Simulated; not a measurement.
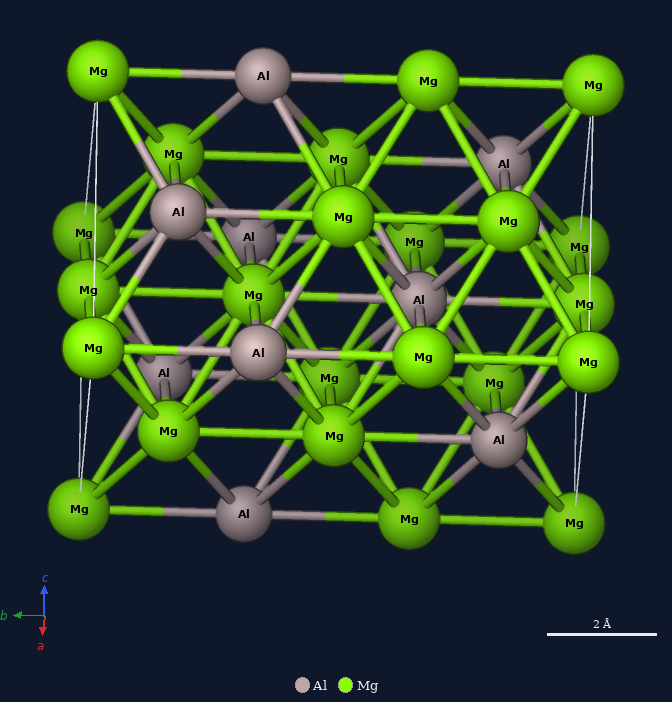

The structure as given in the input (ball-and-stick view of the cell 2 times as large as that of the calculation, set on its symmetry axes, seen at an oblique angle). An atom can appear more than once, as a periodic image.

**Mg2Al: geometry relaxation (part 1 of 2)**

Mg2Al (C2/c, 6 atoms in the cell), computed with DFT r2SCAN, scalar-relativistic, plane waves, PAW, no spin polarisation.

The structure derives from a Materials Project entry. It belongs to a series of runs on one base structure; here: 4 of 6 Al sites taken by Mg, cell and atoms relaxed.

Input file:
```yaml
crystal:
  lattice:
    - [2.1641757693, -4.3283515385, -2.1641757693]
    - [4.3283515385, -2.1641757693, 2.1641757693]
    - [-2.1641757693, -4.3283515385, 2.1641757693]
  atoms:
    - { symbol: Al, position: [0.8333333333, 0.3333333333, 0.5] }
    - { symbol: Al, position: [0.6666666667, 0.6666666667, 0.0] }
    - { symbol: Mg, position: [0.5, 0.0, 0.5] }
    - { symbol: Mg, position: [0.3333333333, 0.3333333333, 0.0] }
    - { symbol: Mg, position: [0.1666666667, 0.6666666667, 0.5] }
    - { symbol: Mg, position: [0.0, 0.0, 0.0] }
basis:
  ecutwfc: 500
kpoints:
  mp_grid: { grid: [8, 8, 8] }
hamiltonian:
  xc: r2scan
scf:
  occupations: { method: gaussian, width: 0.1 }
output:
  forces: true
  stress: true
  eigenvalues: true
  write_density: true
  write_potential: true
  elf: true
  volumetric_format: npy
relax:
  adjacent_minimum: "off"
  f_tol: 0.015
  max_steps: 60
  cell: { stress_tol: 0.15 }
```

Machine: 1 thread of AMD EPYC (Zen 3), 32 GiB of memory available, shared host.

Command:
```bash
dft run input.yaml --threads 1 --pin off --max-ram 2560MiB --backend cpu --events-out ev --progress --plain --runs-dir out
```

Output:
```
Engine: dft, x86_64-unknown-linux-gnu
Pseudopotentials: kind: paw
Pseudopotential: Al, paw, valence charge 3, recommended cutoff 500 eV (meta_gga), Al.paw
Pseudopotential: Mg, paw, valence charge 10, recommended cutoff 500 eV (meta_gga), Mg.paw
Functional definition: r2SCAN
  parameter k0 = 0.174
  parameter k1 = 0.065
  parameter a1 = 4.9479
  exchange = r2scan_x(k0 = k0, k1 = k1, a1 = a1)
  correlation = r2scan_c
Crystal: 6 atoms, lattice volume = 121.635 Å³
Basis set: ecut = 500 eV, 3073 PW (Γ), exchange–correlation on 160×160×160 points (64 copies of the dense FFT grid, shifted against one another)
Bands: 29, of which v1, the nominal top of the filled ones, is band 23 counted from 1 (22 counted from 0)
Symmetry: 4 space group operations
Space group: C2/c (ITA 15), of the structure as read, at distance tolerance 5.0e-5 Å
k-points: 150 of 512
Non-local potential: Al, projectors of the file, l = 0: 2, l = 1: 2, l = 2: 1
Non-local potential: Mg, projectors of the file, l = 0: 3, l = 1: 2, l = 2: 1
PAW form: soft (Blöchl's): semilocal exchange-correlation on the pseudo side does not see the compensation charge
PAW frozen core: Al, regenerated for the run's functional (the file was generated under x = pbe(κ = 0.804, μ = 0.2195149727645171), c = pbe(β = 0.06672455060314922))
PAW frozen core: Mg, regenerated for the run's functional (the file was generated under x = pbe(κ = 0.804, μ = 0.2195149727645171), c = pbe(β = 0.06672455060314922))
PAW one-centre angular grid: Al, 302 points (default); XC on 160 Gauss nodes
PAW one-centre angular grid: Mg, 302 points (default); XC on 224 Gauss nodes
Initial density: superposition of atomic densities (neutral atoms: chi_scale 0, normalization atom), corrected by the library's trained network
Initial wavefunctions: pseudopotential atomic-orbital guess
Functional: x = r2scan, c = r2scan; τ floored in thin density (d = 2e-4 eV/Å³)
SCF iter   1: F=—  HF=-8786.189813 eV  |F-HF|=—  |Δ(HF+E_count)|=         —  Δρ=6.47e-3  dr2=1.98e-2  dr2_τ=6.40e-3  ethr=1.77e-3  ⟨swp⟩=7.0  Hψ=19352  notcnv=0
preconditioner: auto → Kerker (q_TF=auto, 2.320 Å⁻¹)  [metal: Δε(μ)=0.015 eV  Ē_g=5.980 eV  σ=0.100 eV  W_gap=0.08  n_scr=20 (ndim 8)  ℏωp=12.6 eV  f_vac=0.000  D(μ)=2.81/eV (n_scr^D=16)]
SCF iter   2: F=—  HF=-8786.222732 eV  |F-HF|=—  |Δ(HF+E_count)|=   3.29e-2  Δρ=2.99e-3  dr2=7.14e-3  dr2_τ=1.17e-4  ethr=4.30e-5  ⟨swp⟩=2.0  Hψ=9729  notcnv=0  defer=171
SCF iter   3: F=—  HF=-8786.224209 eV  |F-HF|=—  |Δ(HF+E_count)|=   1.48e-3  Δρ=1.03e-3  dr2=1.66e-3  dr2_τ=1.71e-5  ethr=1.55e-5  ⟨swp⟩=3.0  Hψ=7788  notcnv=0  defer=171
SCF iter   4: F=—  HF=-8786.224338 eV  |F-HF|=—  |Δ(HF+E_count)|=   1.28e-4  Δρ=2.07e-4  dr2=7.49e-5  dr2_τ=6.93e-7  ethr=3.62e-6  ⟨swp⟩=1.1  Hψ=4196  notcnv=0  defer=171
SCF iter   5: F=—  HF=-8786.224341 eV  |F-HF|=—  |Δ(HF+E_count)|=   3.28e-6  Δρ=4.34e-5  dr2=2.15e-6  dr2_τ=6.18e-8  ethr=1.63e-7  ⟨swp⟩=2.4  Hψ=5595  notcnv=0  defer=171
SCF iter   6: F=—  HF=-8786.224341 eV  |F-HF|=—  |Δ(HF+E_count)|=   4.80e-7  Δρ=9.26e-6  dr2=1.70e-7  dr2_τ=4.55e-10  ethr=4.68e-9  ⟨swp⟩=3.0  Hψ=7423  notcnv=0  defer=171
SCF iter   7: F=-8786.224341 eV  HF=-8786.224341 eV  |F-HF|=7.18e-9  |Δ(HF+E_count)|=  6.00e-11  Δρ=2.85e-6  dr2=2.01e-8  dr2_τ=5.45e-11  ethr=2.17e-10  ⟨swp⟩=11.1  Hψ=26084  notcnv=0
SCF 1 converged in 7 iterations: F = -8786.224341 eV  dr2 = 2.01e-8
  greatest PAW one-centre occupation: 1.000 electrons in one spin orbital (limit 2), on the Mg atom at site 5 (counted from 0), in its partial waves of l = 0
relax step   1: F+E_penalty+E_count = -8786.22434144 eV  Δ(F+E_penalty+E_count) = +0.000e0 eV  max|allowed force component| = 1.750e-1 eV/Å  Δτ_max = 0.0000 Å  P = -0.340 GPa  Ω = 121.635 Å³  (7 SCF iters, dr2 threshold 1.00e-7 eV, accepted)
Crystal: 6 atoms, lattice volume = 120.629 Å³
Basis set: ecut = 500 eV, 3079 PW (Γ), exchange–correlation on 160×160×160 points (64 copies of the dense FFT grid, shifted against one another)
Initial density: handed on by an earlier stage of this run
Initial wavefunctions: those handed on with the density
iter 1 solved again at ethr=2.87e-5 eV; its pass at ethr=3.10e-3 eV (dr2=1.32e-2 eV) is discarded
SCF iter   1: F=—  HF=-8786.188552 eV  |F-HF|=—  |Δ(HF+E_count)|=         —  Δρ=1.96e-3  dr2=1.28e-2  dr2_τ=3.14e-2  ethr=2.87e-5  ⟨swp⟩=1.2  Hψ=23818  notcnv=0
preconditioner: auto → Kerker (q_TF=auto, 2.323 Å⁻¹)  [metal: Δε(μ)=0.010 eV  Ē_g=6.018 eV  σ=0.100 eV  W_gap=0.06  n_scr=20 (ndim 8)  ℏωp=12.7 eV  f_vac=0.000  D(μ)=2.35/eV (n_scr^D=16)]
SCF iter   2: F=—  HF=-8786.253939 eV  |F-HF|=—  |Δ(HF+E_count)|=   6.54e-2  Δρ=1.37e-3  dr2=6.03e-3  dr2_τ=1.50e-5  ethr=2.78e-5  ⟨swp⟩=2.0  Hψ=8376  notcnv=0
SCF iter   3: F=—  HF=-8786.252327 eV  |F-HF|=—  |Δ(HF+E_count)|=   1.61e-3  Δρ=3.44e-4  dr2=9.03e-5  dr2_τ=9.59e-6  ethr=1.31e-5  ⟨swp⟩=2.0  Hψ=5273  notcnv=0
SCF iter   4: F=—  HF=-8786.252358 eV  |F-HF|=—  |Δ(HF+E_count)|=   3.04e-5  Δρ=1.66e-4  dr2=1.77e-5  dr2_τ=4.77e-7  ethr=1.96e-7  ⟨swp⟩=2.0  Hψ=5414  notcnv=0
SCF iter   5: F=—  HF=-8786.252363 eV  |F-HF|=—  |Δ(HF+E_count)|=   5.75e-6  Δρ=3.94e-5  dr2=2.01e-6  dr2_τ=3.99e-8  ethr=3.85e-8  ⟨swp⟩=2.0  Hψ=5265  notcnv=0
SCF iter   6: F=-8786.252364 eV  HF=-8786.252364 eV  |F-HF|=2.89e-8  |Δ(HF+E_count)|=   5.38e-7  Δρ=1.19e-5  dr2=1.81e-7  dr2_τ=2.59e-9  ethr=1.30e-9  ⟨swp⟩=9.6  Hψ=31663  notcnv=0
SCF 2 converged in 6 iterations: F = -8786.252364 eV  dr2 = 1.81e-7
relax step   2: F+E_penalty+E_count = -8786.25236397 eV  Δ(F+E_penalty+E_count) = -2.802e-2 eV  max|allowed force component| = 4.808e-2 eV/Å  Δτ_max = 0.0601 Å  P = +0.121 GPa  Ω = 120.629 Å³  energy of the carried Pulay correction = +1.407e-4 eV  (6 SCF iters, dr2 threshold 6.00e-7 eV, accepted)
Crystal: 6 atoms, lattice volume = 120.881 Å³
Basis set: ecut = 500 eV, 3087 PW (Γ), exchange–correlation on 160×160×160 points (64 copies of the dense FFT grid, shifted against one another)
iter 1 solved again at ethr=1.00e-6 eV; its pass at ethr=3.10e-3 eV (dr2=4.60e-4 eV) is discarded
SCF iter   1: F=—  HF=-8786.251641 eV  |F-HF|=—  |Δ(HF+E_count)|=         —  Δρ=3.88e-4  dr2=4.61e-4  dr2_τ=1.50e-3  ethr=1.00e-6  ⟨swp⟩=2.6  Hψ=22843  notcnv=0
preconditioner: auto → Kerker (q_TF=auto, 2.323 Å⁻¹)  [metal: Δε(μ)=0.005 eV  Ē_g=6.005 eV  σ=0.100 eV  W_gap=0.03  n_scr=20 (ndim 8)  ℏωp=12.6 eV  f_vac=0.000  D(μ)=2.47/eV (n_scr^D=16)]
SCF iter   2: F=—  HF=-8786.254330 eV  |F-HF|=—  |Δ(HF+E_count)|=   2.69e-3  Δρ=2.81e-4  dr2=2.27e-4  dr2_τ=7.37e-7  ethr=1.00e-6  ⟨swp⟩=2.0  Hψ=7517  notcnv=0
SCF iter   3: F=—  HF=-8786.254280 eV  |F-HF|=—  |Δ(HF+E_count)|=   5.05e-5  Δρ=6.81e-5  dr2=4.18e-6  dr2_τ=3.82e-7  ethr=4.93e-7  ⟨swp⟩=2.0  Hψ=5285  notcnv=0
SCF iter   4: F=—  HF=-8786.254278 eV  |F-HF|=—  |Δ(HF+E_count)|=   2.32e-6  Δρ=3.07e-5  dr2=6.73e-7  dr2_τ=1.22e-8  ethr=9.09e-9  ⟨swp⟩=2.0  Hψ=5405  notcnv=0
SCF iter   5: F=-8786.254278 eV  HF=-8786.254278 eV  |F-HF|=1.69e-8  |Δ(HF+E_count)|=   1.80e-7  Δρ=8.30e-6  dr2=9.44e-8  dr2_τ=1.10e-9  ethr=4.51e-10  ⟨swp⟩=9.3  Hψ=28029  notcnv=0
SCF 3 converged in 5 iterations: F = -8786.254278 eV  dr2 = 9.44e-8
relax step   3: F+E_penalty+E_count = -8786.25427774 eV  Δ(F+E_penalty+E_count) = -1.914e-3 eV  max|allowed force component| = 5.067e-3 eV/Å  Δτ_max = 0.0130 Å  P = -0.010 GPa  Ω = 120.881 Å³  energy of the carried Pulay correction = +1.054e-4 eV  (5 SCF iters, dr2 threshold 2.08e-7 eV, accepted)
Initial wavefunctions: pseudopotential atomic-orbital guess (no wavefunctions were taken with the density)
iter 1 solved again at ethr=6.75e-9 eV; its pass at ethr=3.10e-3 eV (dr2=3.11e-6 eV) is discarded
SCF iter   1: F=—  HF=-8786.254170 eV  |F-HF|=—  |Δ(HF+E_count)|=         —  Δρ=1.24e-5  dr2=1.05e-7  dr2_τ=9.67e-8  ethr=6.75e-9  ⟨swp⟩=4.5  Hψ=33274  notcnv=0
preconditioner: auto → Kerker (q_TF=auto, 2.323 Å⁻¹)  [metal: Δε(μ)=0.005 eV  Ē_g=6.006 eV  σ=0.100 eV  W_gap=0.03  n_scr=20 (ndim 8)  ℏωp=12.6 eV  f_vac=0.000  D(μ)=2.46/eV (n_scr^D=16)]
SCF iter   2: F=—  HF=-8786.254170 eV  |F-HF|=—  |Δ(HF+E_count)|=   2.79e-7  Δρ=7.55e-6  dr2=5.29e-8  dr2_τ=1.35e-9  ethr=2.29e-10  ⟨swp⟩=2.5  Hψ=6668  notcnv=0
SCF iter   3: F=—  HF=-8786.254170 eV  |F-HF|=—  |Δ(HF+E_count)|=   3.50e-8  Δρ=1.19e-6  dr2=9.86e-10  dr2_τ=1.82e-10  ethr=1.15e-10  ⟨swp⟩=2.0  Hψ=5406  notcnv=0
SCF iter   4: F=-8786.254170 eV  HF=-8786.254170 eV  |F-HF|=5.46e-11  |Δ(HF+E_count)|=   1.60e-9  Δρ=3.32e-7  dr2=1.13e-10  dr2_τ=2.46e-12  ethr=1.17e-12  ⟨swp⟩=7.1  Hψ=22154  notcnv=0
SCF 4 converged in 4 iterations: F = -8786.254170 eV  dr2 = 1.13e-10
relax step   4: F+E_penalty+E_count = -8786.25416994 eV  Δ(F+E_penalty+E_count) = +1.078e-4 eV  max|allowed force component| = 5.094e-3 eV/Å  Δτ_max = 0.0000 Å  P = -0.009 GPa  Ω = 120.881 Å³  stress off target by 9.89e-2 GPa  SCF on the basis re-selected at this cell (its energy is not comparable with the rows above)  (4 SCF iters)
```

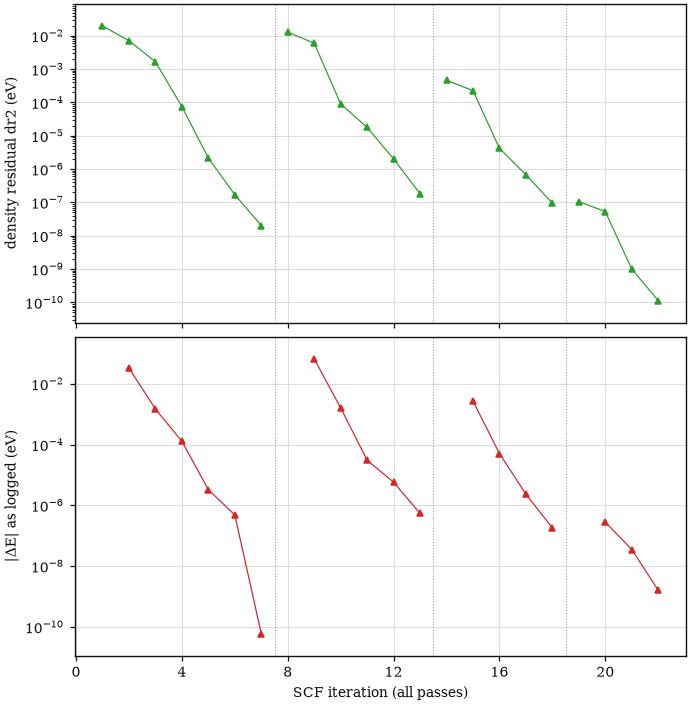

Convergence of the self-consistent field: density residual dr2 and size of the energy change against the SCF iteration. The dotted lines part the SCF passes of the relaxation: geometry steps, rejected trials and re-solves on a re-selected basis. The passes take 7, 6, 5 and 4 iterations.

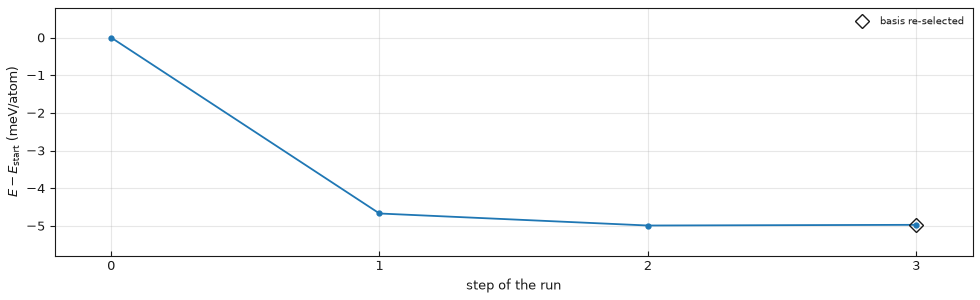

Progress of the relaxation, step by step (the first geometry is step 0 here and step 1 in the log).

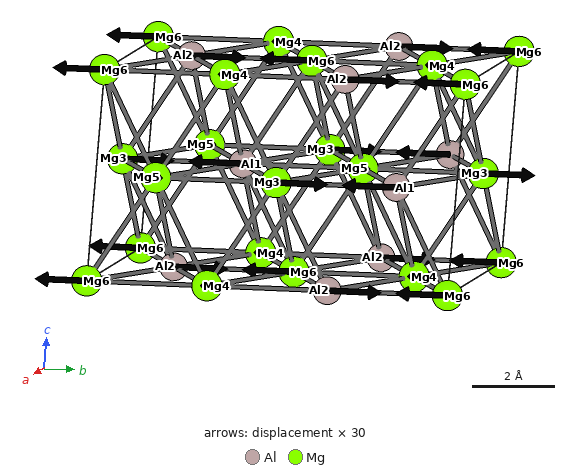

The starting structure with the displacements (without the part carried along by the change of the cell) as black arrows, magnified 30 times (ball-and-stick view of the cell 2 times as large as that of the calculation, set on its symmetry axes, seen slightly off an axis). The largest moves relative to the cell, 0.047 Å, are those of Al1 and Al2. Largest moves by element: Al 0.047 Å, Mg 0.045 Å. Cell: a 5.301 → 5.277 Å (−0.5 %), b 9.182 → 9.092 Å (−1.0 %), c 5.301 → 5.345 Å (+0.8 %). Volume −0.6 %. Among the contacts that change: Al1–Mg3 3.061 → 2.939 Å, Al1–Mg5 3.061 → 3.017 Å, Mg3–Mg5 3.061 → 3.024 Å, Mg3–Mg4 3.061 → 3.098 Å. The space group stays C2/c (No. 15). The energy falls by 5.0 meV per atom in 2 geometry steps. Largest force component: 0.18 eV/Å at the start, 0.0051 eV/Å at the end. Pressure: −0.34 GPa at the start and −0.01 GPa at the end. A last SCF at the same geometry on a re-selected plane-wave basis shifts the energy by +0.0 meV per atom. (Atoms are counted from 1 in the order of the input.)

The r2SCAN cell relaxation behind this (6 atoms in its input) took 2.9 min (wall time) on one thread of AMD EPYC 7R43 (Zen 3). The machine was shared with other jobs. The program was a development build.
